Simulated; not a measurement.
**Run report: HfO$_{2}$, single-point calculation (part 1 of 2)**

- system: HfO$_{2}$ (24 atoms in the cell)
- method: DFT LDA, scalar-relativistic, plane waves, PAW, no spin polarisation

The structure derives from an entry of the Crystallography Open Database. It belongs to a series of runs on one base structure; here: the database's cell and atoms. Figures and captions count atoms from 1; the log counts them from 0 in places.

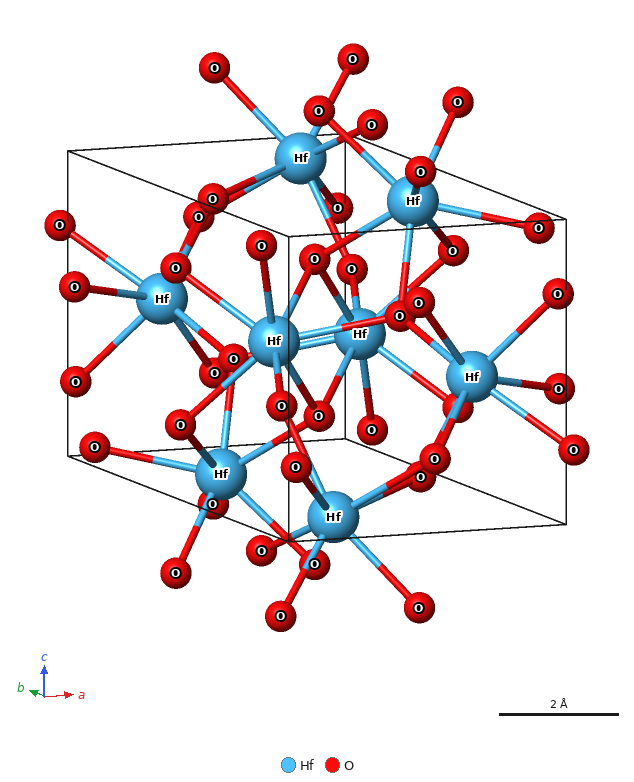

The structure (ball-and-stick view of the cell of the calculation, seen slightly off an axis; bonded neighbours outside the cell are drawn too). An atom can appear more than once, as a periodic image. Near neighbours in the periodic cell (some may lie outside the picture): Hf has 7 O at 2.06 to 2.21 Å; O has 3 Hf at 2.06 to 2.18 Å; O has 4 Hf at 2.12 to 2.21 Å.

### Input
```yaml
crystal:
  lattice:
    - [5.0598, 0.0, 0.0]
    - [0.0, 10.0172, 0.0]
    - [0.0, 0.0, 5.2276]
  atoms:
    - { symbol: Hf, position: [0.7466, 0.8841, 0.9656] }
    - { symbol: Hf, position: [0.2466, 0.6159, 0.0344] }
    - { symbol: Hf, position: [0.2534, 0.3841, 0.5344] }
    - { symbol: Hf, position: [0.7534, 0.1159, 0.4656] }
    - { symbol: Hf, position: [0.2534, 0.1159, 0.0344] }
    - { symbol: Hf, position: [0.7534, 0.3841, 0.9656] }
    - { symbol: Hf, position: [0.7466, 0.6159, 0.4656] }
    - { symbol: Hf, position: [0.2466, 0.8841, 0.5344] }
    - { symbol: O, position: [0.862, 0.796, 0.62] }
    - { symbol: O, position: [0.362, 0.704, 0.38] }
    - { symbol: O, position: [0.138, 0.296, 0.88] }
    - { symbol: O, position: [0.638, 0.204, 0.12] }
    - { symbol: O, position: [0.138, 0.204, 0.38] }
    - { symbol: O, position: [0.638, 0.296, 0.62] }
    - { symbol: O, position: [0.862, 0.704, 0.12] }
    - { symbol: O, position: [0.362, 0.796, 0.88] }
    - { symbol: O, position: [0.51, 0.977, 0.25] }
    - { symbol: O, position: [0.01, 0.523, 0.75] }
    - { symbol: O, position: [0.49, 0.477, 0.25] }
    - { symbol: O, position: [0.99, 0.023, 0.75] }
    - { symbol: O, position: [0.49, 0.023, 0.75] }
    - { symbol: O, position: [0.99, 0.477, 0.25] }
    - { symbol: O, position: [0.51, 0.523, 0.75] }
    - { symbol: O, position: [0.01, 0.977, 0.25] }
basis:
  ecutwfc: 420
kpoints:
  mp_grid: { grid: [6, 4, 6] }
hamiltonian:
  xc: lda
scf:
  occupations: { method: gaussian, width: 0.02 }
output:
  forces: true
  stress: true
  eigenvalues: true
  populations: true
  write_density: true
  write_potential: true
  elf: true
  volumetric_format: npy
```

Run as:
```bash
dft run input.yaml --threads 4 --pin off --max-ram 10240MiB --backend cpu --events-out ev --progress --plain --runs-dir out
```

### Log
```
Engine: dft, x86_64-unknown-linux-gnu
Pseudopotentials: kind: paw
Pseudopotential: Hf, paw, valence charge 26, recommended cutoff 420 eV (normal), Hf.paw
Pseudopotential: O, paw, valence charge 6, recommended cutoff 420 eV (normal), O.paw
Functional definition: SPW92
  exchange = slater_x
  correlation = pw_c
Crystal: 24 atoms, lattice volume = 264.961 Å³
Basis set: ecut = 420 eV, 5213 PW (Γ)
Bands: 183, of which v1, the nominal top of the filled ones, is band 152 counted from 1 (151 counted from 0)
Symmetry: 8 space group operations
Space group: Pbca (ITA 61), of the structure as read, at distance tolerance 6.4e-5 Å
k-points: 48 of 144
Non-local potential: Hf, projectors of the file, l = 0: 3, l = 1: 2, l = 2: 2, l = 3: 3
Non-local potential: O, projectors of the file, l = 0: 2, l = 1: 2, l = 2: 1
PAW form: soft (Blöchl's): semilocal exchange-correlation on the pseudo side does not see the compensation charge
PAW frozen core: Hf, regenerated for the run's functional, and the local potential with it (the file was generated under x = pbe(κ = 0.804, μ = 0.2195149727645171), c = pbe(β = 0.06672455060314922))
PAW frozen core: O, regenerated for the run's functional, and the local potential with it (the file was generated under x = pbe(κ = 0.804, μ = 0.2195149727645171), c = pbe(β = 0.06672455060314922))
PAW one-centre angular grid: Hf, 590 points (default); XC on 64 Gauss nodes
PAW one-centre angular grid: O, 110 points (default); XC on 64 Gauss nodes
Initial density: superposition of atomic densities (neutral atoms: chi_scale 0, normalization atom), corrected by the library's trained network
Initial wavefunctions: pseudopotential atomic-orbital guess
Functional: x = slater, c = lda
SCF iter   1: F=—  HF=-132744.577331 eV  |F-HF|=—  |Δ(HF+E_count)|=         —  Δρ=2.08e-2  dr2=1.03e0  ethr=1.77e-3  ⟨swp⟩=5.5  Hψ=26559  notcnv=0  defer=617
preconditioner: auto → Resta (q_TF=auto, 2.792 Å⁻¹)  ε∞=5.7  [insulator: Δε(μ)=3.912 eV  Ē_g=17.904 eV  σ=0.020 eV  W_gap=1.00  n_scr=104 (ndim 8)  ℏωp=38.7 eV  f_vac=0.024  D(μ)=0.00/eV (n_scr^D=0)  ε∞_Penn≈5.7]
SCF iter   2: F=—  HF=-132744.323756 eV  |F-HF|=—  |Δ(HF+E_count)|=   2.54e-1  Δρ=5.01e-3  dr2=2.34e-2  ethr=3.40e-4  ⟨swp⟩=2.0  Hψ=14034  notcnv=0  defer=1152
SCF iter   3: F=—  HF=-132744.317804 eV  |F-HF|=—  |Δ(HF+E_count)|=   5.95e-3  Δρ=2.56e-3  dr2=9.12e-3  ethr=7.70e-6  ⟨swp⟩=2.0  Hψ=13078  notcnv=0  defer=1152
SCF iter   4: F=—  HF=-132744.317532 eV  |F-HF|=—  |Δ(HF+E_count)|=   2.72e-4  Δρ=1.25e-3  dr2=2.99e-3  ethr=3.00e-6  ⟨swp⟩=3.0  Hψ=17453  notcnv=0  defer=1152
SCF iter   5: F=—  HF=-132744.315405 eV  |F-HF|=—  |Δ(HF+E_count)|=   2.13e-3  Δρ=3.21e-4  dr2=2.80e-4  ethr=9.83e-7  ⟨swp⟩=2.1  Hψ=13489  notcnv=0  defer=1152
SCF iter   6: F=—  HF=-132744.315284 eV  |F-HF|=—  |Δ(HF+E_count)|=   1.21e-4  Δρ=5.48e-5  dr2=9.69e-6  ethr=9.21e-8  ⟨swp⟩=2.0  Hψ=14914  notcnv=0  defer=1152
SCF iter   7: F=—  HF=-132744.315605 eV  |F-HF|=—  |Δ(HF+E_count)|=   3.21e-4  Δρ=9.79e-6  dr2=3.02e-7  ethr=3.19e-9  ⟨swp⟩=2.0  Hψ=14401  notcnv=0  defer=1152
SCF iter   8: F=-132744.315605 eV  HF=-132744.315605 eV  |F-HF|=8.32e-8  |Δ(HF+E_count)|=   5.33e-8  Δρ=6.52e-6  dr2=8.29e-8  ethr=3.29e-11  ⟨swp⟩=14.4  Hψ=68389  notcnv=0
SCF 1 converged in 8 iterations: F = -132744.315605 eV  dr2 = 8.29e-8
  greatest PAW one-centre occupation: 0.999 electrons in one spin orbital (limit 2), on the Hf atom at site 6 (counted from 0), in its partial waves of l = 3
SCF converged after 8 iterations
Free energy (F): -132744.315605 eV
Harris-Foulkes:  -132744.315605 eV  (|F-HF|=8.32e-8)
Internal energy: -132744.315605 eV  (E = F + TS)
E sigma→0 (E₀):  -132744.315605 eV
Fermi energy:    16.602123 eV
--- Per-component energies (eV) ---
  E_band       = 188.933739
  E_kinetic    = 6156.919513
  E_local      = -46867.181452  (includes V_loc(G=0)·N_el)
  E_nonlocal   = -9052.846972
  E_hartree    = 21414.006174
  E_xc         = -3538.553934
  E_vxc        = -3622.468565  (∫ρ·V_xc dr)
  E_paw        = -55836.258421  (= ΣΔE_a)
  E_vpaw       = 10746.445892  (= ΣTr[D̂ρ^β])
  E_aug_tail   = 0.040267  (compensation charges beyond the density's cutoff)
  E_ewald      = -45041.649464
  E_core_change = 21.208685  (= ΣΔE_core)
  E_smearing   = -0.000000  (= −TS)
  E_closure    = 0.000000  (closes the sum)
  Σ components = -132744.315605   (vs F -132744.315605, Δ=0.00e0)
--- Forces (eV/Å), atoms counted from 1 ---
  atom   1  Hf     0.08378758     0.19983836     0.02771090
  atom   2  Hf     0.08378758    -0.19983836    -0.02771090
  atom   3  Hf    -0.08378758     0.19983836    -0.02771090
  atom   4  Hf    -0.08378758    -0.19983836     0.02771090
  atom   5  Hf    -0.08378758    -0.19983836    -0.02771090
  atom   6  Hf    -0.08378758     0.19983836     0.02771090
  atom   7  Hf     0.08378758    -0.19983836     0.02771090
  atom   8  Hf     0.08378758     0.19983836    -0.02771090
  atom   9  O      0.06702265    -0.72147261    -0.09425689
  atom  10  O      0.06702265     0.72147261     0.09425689
  atom  11  O     -0.06702265    -0.72147261     0.09425689
  atom  12  O     -0.06702265     0.72147261    -0.09425689
  atom  13  O     -0.06702265     0.72147261     0.09425689
  atom  14  O     -0.06702265    -0.72147261    -0.09425689
  atom  15  O      0.06702265     0.72147261    -0.09425689
  atom  16  O      0.06702265    -0.72147261     0.09425689
  atom  17  O     -0.39175201    -0.12183197     1.16567791
  atom  18  O     -0.39175201     0.12183197    -1.16567791
  atom  19  O      0.39175201    -0.12183197    -1.16567791
  atom  20  O      0.39175201     0.12183197     1.16567791
  atom  21  O      0.39175201     0.12183197    -1.16567791
  atom  22  O      0.39175201    -0.12183197     1.16567791
  atom  23  O     -0.39175201     0.12183197     1.16567791
  atom  24  O     -0.39175201    -0.12183197    -1.16567791
  max |Σ_I F_I| component: 1.11e-16 eV/Å
--- Stress (GPa, compression-positive) ---
      -10.344197       0.000000       0.000000
        0.000000      -8.265020       0.000000
        0.000000       0.000000      -9.020278
  P = ⅓ Tr σ = -9.2098 GPa (-92.098 kbar)
--- Band table (eV; the first three rows and the last of 48) ---
  k-point 0: bands = ["-45.6516", "-45.6460", "-45.6368", "-45.6312", "-45.6305", "-45.6303", "-45.6294", "-45.6292", "-14.7414", "-14.7139", "-14.7092", "-14.6568", "-14.6159", "-14.5473", "-14.5084", "-14.4719", "-14.4519", "-14.4337", "-14.4120", "-14.4035", "-14.3948", "-14.3840", "-14.3802", "-14.3754", "-14.3685", "-14.3445", "-14.3271", "-14.3016", "-14.2874", "-14.2557", "-14.2450", "-14.2377", "-3.2734", "-2.6322", "-1.8226", "-1.7196", "-1.6397", "-1.6108", "-1.5453", "-1.5091",
      "-1.4547", "-1.1445", "-1.1172", "-1.1082", "-0.9925", "-0.9790", "-0.9119", "-0.7938", "4.3944", "4.4030", "4.4077", "4.4082", "4.4107", "4.4123", "4.4126", "4.4143", "4.4166", "4.4167", "4.4190", "4.4201", "4.4235", "4.4236", "4.4245", "4.4252", "4.4268", "4.4277", "4.4281", "4.4288", "4.4290", "4.4307", "4.4310", "4.4322", "4.4325", "4.4332", "4.4356", "4.4358", "4.4369", "4.4391", "4.4402", "4.4402",
      "4.4405", "4.4434", "4.4455", "4.4468", "4.4491", "4.4497", "4.4512", "4.4524", "4.4563", "4.4564", "4.4574", "4.4603", "4.4610", "4.4637", "4.4696", "4.4715", "4.4715", "4.4887", "4.4925", "4.4964", "4.5037", "4.5114", "4.5257", "4.5752", "9.1711", "9.2399", "9.2755", "9.2986", "9.4013", "9.9383", "10.0133", "10.0716", "10.2291", "10.4155", "10.6550", "10.7203", "10.8747", "11.0815", "11.2357", "11.3127",
      "11.3376", "11.4746", "11.5066", "11.7519", "11.7556", "12.2675", "12.4084", "12.4501", "12.5219", "12.5810", "12.6837", "12.6911", "12.7314", "12.7373", "12.9407", "13.1712", "13.2830", "13.3478", "13.4630", "13.6414", "13.6991", "13.7452", "13.9255", "13.9373", "13.9473", "14.1005", "14.3234", "14.3293", "14.4220", "14.4741", "14.5066", "14.5130", "19.0212", "19.3121", "19.6497", "19.6940", "19.7751", "19.7917", "19.9034", "20.0647",
      "20.2487", "20.2915", "20.3016", "20.4009", "20.5859", "20.8734", "20.9262", "20.9394", "21.2147", "21.2185", "21.4475", "21.7862", "21.8698", "21.9148", "21.9522", "22.0096", "22.0403", "22.3314", "22.5086", "22.8940", "23.0327", "23.0393", "23.0523"]
```

The LDA single point behind this (24 atoms in its input) took 1.9 min (wall time) on 4 threads of Intel Xeon at 2.5 GHz (Skylake/Cascade Lake), with a peak memory of 2.3 GiB. The host was shared with other jobs. The program was a development build.
